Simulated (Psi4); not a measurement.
**HSE06/aug-cc-pVDZ run of CH2Cl2 (dichloromethane)**

What is the vertical ionisation energy of CH2Cl2 (dichloromethane) at HSE06/aug-cc-pVDZ? 

The results are computed with Psi4 1.11.

**Experimental background.**

From NIST CCCBDB, for the gas: dipole moment 1.6 D.

The runs below are set against these values where they give the same quantity.

## Step 1: The system as given

The species is CH2Cl2 (5 atoms), meant as a singlet with charge 0. As SMILES, `ClCCl`. Geometry: relaxed at PBE0-D4/def2-TZVP.

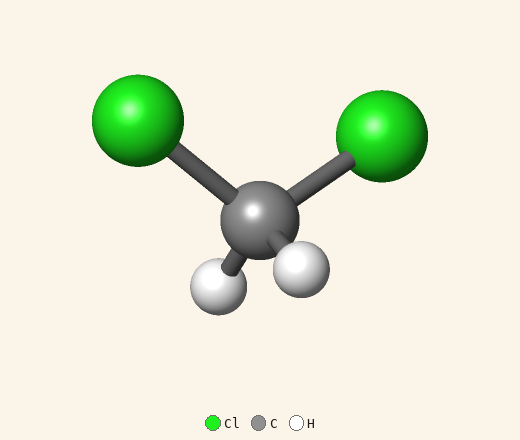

The structure, seen from a chosen angle (chlorine green, carbon grey, hydrogen white).

## Step 2: A single-point energy at HSE06/aug-cc-pVDZ

File ch2cl2.json:

```json
{
  "schema_name": "qcschema_input",
  "schema_version": 1,
  "molecule": {
    "schema_name": "qcschema_molecule",
    "schema_version": 2,
    "symbols": ["Cl", "C", "Cl", "H", "H"],
    "geometry": [3.08167088, -0.63999355, 0.50145772, -0.19103241, -0.15622366, 0.11884488, -0.89614592, 2.42725872, -1.8609267, -0.99212511, -1.84569551, -0.72582491, -1.00232963, 0.21467289, 1.9664679],
    "molecular_charge": 0,
    "molecular_multiplicity": 1,
    "fix_symmetry": "c1",
    "fix_com": true,
    "fix_orientation": true
  },
  "driver": "energy",
  "model": {
    "method": "hse06",
    "basis": "aug-cc-pVDZ"
  },
  "keywords": {
    "puream": true,
    "e_convergence": 1e-09,
    "d_convergence": 1e-08,
    "scf_type": "pk",
    "dft_radial_points": 99,
    "dft_spherical_points": 590
  }
}
```

Launch:

```
$ psi4 --qcschema ch2cl2.json -n 1 --memory 2200MB
```

stdout:

```text
[...]
  Running in c1 symmetry.
[...]
  Nuclear repulsion =  134.840211887905980
[...]
  Multiplicity = 1
[...]
  Nalpha       = 21
  Nbeta        = 21
[...]
    Number of basis functions: 95
[...]
   @RKS iter   1:  -959.29730770754065   -1.79136e-02   4.82942e-03 DIIS/ADIIS
[...]
   @RKS iter  10:  -959.41046495543242   -2.16005e-12   8.76710e-10 DIIS
[...]
    Orbital Energies [Eh]
    ---------------------
    Doubly Occupied:
       1A   -101.723534     2A   -101.723534     3A    -10.344331
       4A     -9.532693     5A     -9.532668     6A     -7.265737
       7A     -7.265734     8A     -7.255836     9A     -7.255835
      10A     -7.255401    11A     -7.255401    12A     -0.924178
      13A     -0.842560    14A     -0.673763    15A     -0.501707
      16A     -0.469210    17A     -0.453849    18A     -0.334104
      19A     -0.331720    20A     -0.313544    21A     -0.306729
[...]
  @RKS Final Energy:  -959.41046495543242
   => Energetics <=
    Nuclear Repulsion Energy =            134.8402118879059799
    One-Electron Energy =               -1591.3258443979143522
    Two-Electron Energy =                 544.8306009852150282
    DFT Exchange-Correlation Energy =     -47.7554334306390373
    Empirical Dispersion Energy =           0.0000000000000000
    VV10 Nonlocal Energy =                  0.0000000000000000
    Total Energy =                       -959.4104649554324169
[...]
 Multipole Moments:
 ------------------------------------------------------------------------------------
     Multipole            Electronic (a.u.)      Nuclear  (a.u.)        Total (a.u.)
 ------------------------------------------------------------------------------------
 L = 1.  Multiply by 2.5417464519 to convert [e a0] to [Debye]
 Dipole X            :        -34.4725204           34.0132751           -0.4592453
 Dipole Y            :        -28.1907086           27.8151433           -0.3755652
 Dipole Z            :         21.4429344          -21.1572604            0.2856740
 Magnitude           :                                                    0.6584566
[...]
```

The result, in JSON:

```text
{
 "driver": "energy",
 "model": {
  "method": "hse06",
  "basis": "aug-cc-pVDZ"
 },
 "success": true,
 "return_result": -959.4104649554324,
 "properties": {
  "calcinfo_nbasis": 95,
  "calcinfo_nmo": 95,
  "calcinfo_nalpha": 21,
  "calcinfo_nbeta": 21,
  "calcinfo_natom": 5,
  "nuclear_repulsion_energy": 134.84021188790598,
  "return_energy": -959.4104649554324,
  "scf_one_electron_energy": -1591.3258443979144,
  "scf_two_electron_energy": 544.830600985215,
  "scf_xc_energy": -47.75543343063904,
  "scf_dipole_moment": [-0.4592452816752086, -0.3755652450951672, 0.2856740091558585],
  "scf_total_energy": -959.4104649554324,
  "scf_iterations": 10
 }
}
```

It took 45 s on 1 thread of Intel Xeon Platinum 8259CL at 2.50GHz (Skylake/Cascade Lake), shared host; peak memory 1.3 GiB.

## Step 3: The doublet cation, same level

File calc.dat:

```
memory 2.2 GB

molecule system {
  1 2
  Cl
  C 1 1.762328
  Cl 2 1.762332 1 112.89516
  H 2 1.08572 1 108.14232 3 119.60839
  H 2 1.085714 4 111.42011 1 -118.72019
  symmetry c1
}

set {
  reference uks
  puream true
  e_convergence 1e-09
  d_convergence 1e-08
  scf_type pk
  dft_radial_points 99
  dft_spherical_points 590
  maxiter 100
}

e_tot, wfn = energy('hse06/aug-cc-pVDZ', return_wfn=True)
print_variables()
```

Launch:

```
$ psi4 -i calc.dat -o calc.out -n 1
```

calc.out:

```text
[...]
  Running in c1 symmetry.
[...]
  Nuclear repulsion =  134.840205172745982
[...]
  Multiplicity = 2
[...]
  Nalpha       = 21
  Nbeta        = 20
[...]
    Number of basis functions: 95
[...]
   @UKS iter   1:  -958.89358878253222    3.85805e-01   4.62144e-03 DIIS/ADIIS
[...]
   @UKS iter  15:  -958.99397852636844    1.85310e-10   7.89039e-09 DIIS
[...]
   @S^2 Observed:                7.567362931E-01
[...]
    Orbital Energies [Eh]
    ---------------------
    Alpha Occupied:
       1A   -102.031012     2A   -102.031012     3A    -10.583091
       4A     -9.836070     5A     -9.836042     6A     -7.571760
       7A     -7.571756     8A     -7.563877     9A     -7.563877
      10A     -7.554995    11A     -7.554995    12A     -1.202776
      13A     -1.132285    14A     -0.926753    15A     -0.738658
      16A     -0.736936    17A     -0.719169    18A     -0.617866
      19A     -0.615816    20A     -0.600334    21A     -0.565379
    Alpha Virtual:
      22A     -0.269311    23A     -0.220646    24A     -0.175403
      25A     -0.134408    26A     -0.118256    27A     -0.114498
[...]
  @UKS Final Energy:  -958.99397852636844
   => Energetics <=
    Nuclear Repulsion Energy =            134.8402051727459821
    One-Electron Energy =               -1579.5336700997854678
    Two-Electron Energy =                 533.1724854186862785
    DFT Exchange-Correlation Energy =     -47.4729990180152868
    Empirical Dispersion Energy =           0.0000000000000000
    VV10 Nonlocal Energy =                  0.0000000000000000
    Total Energy =                       -958.9939785263684371
[...]
 Multipole Moments:
 ------------------------------------------------------------------------------------
     Multipole            Electronic (a.u.)      Nuclear  (a.u.)        Total (a.u.)
 ------------------------------------------------------------------------------------
 L = 1.  Multiply by 2.5417464519 to convert [e a0] to [Debye]
 Dipole X            :         -0.0000081            0.0000106            0.0000025
 Dipole Y            :         -1.8805775            2.4712218            0.5906443
 Dipole Z            :         -1.2472000            1.6389198            0.3917198
 Magnitude           :                                                    0.7087349
[...]
```

Wall time 68 s (1 thread of Intel Xeon Platinum 8259CL at 2.50GHz (Skylake/Cascade Lake), shared host); peak memory 1.3 GiB.

## Step 4: What came out

Level: HSE06/aug-cc-pVDZ.

```
                                          quantity          value
                      singlet CH2Cl2: total energy  -959.41046 Eh
                     singlet CH2Cl2: dipole moment         1.67 D
                       singlet CH2Cl2: HOMO energy       -8.35 eV
                       singlet CH2Cl2: LUMO energy       -0.76 eV
                     singlet CH2Cl2: HOMO–LUMO gap        7.58 eV
                      doublet cation: total energy  -958.99398 Eh
doublet cation: HOMO energy (highest over α and β)      -15.19 eV
 doublet cation: LUMO energy (lowest over α and β)      -14.15 eV
                              doublet cation: ⟨S²⟩          0.757
vertical ionisation energy (to the doublet cation)      11.333 eV
```

What this shows: The vertical ionisation energy comes to 11.33 eV (1093 kJ/mol). The negative HOMO energy of the first species, 8.35 eV, lies 2.99 eV below that difference. At HSE06/aug-cc-pVDZ: The measured dipole moment is 1.60 D (NIST CCCBDB); the computed value is 0.07 D (5 %) too high.
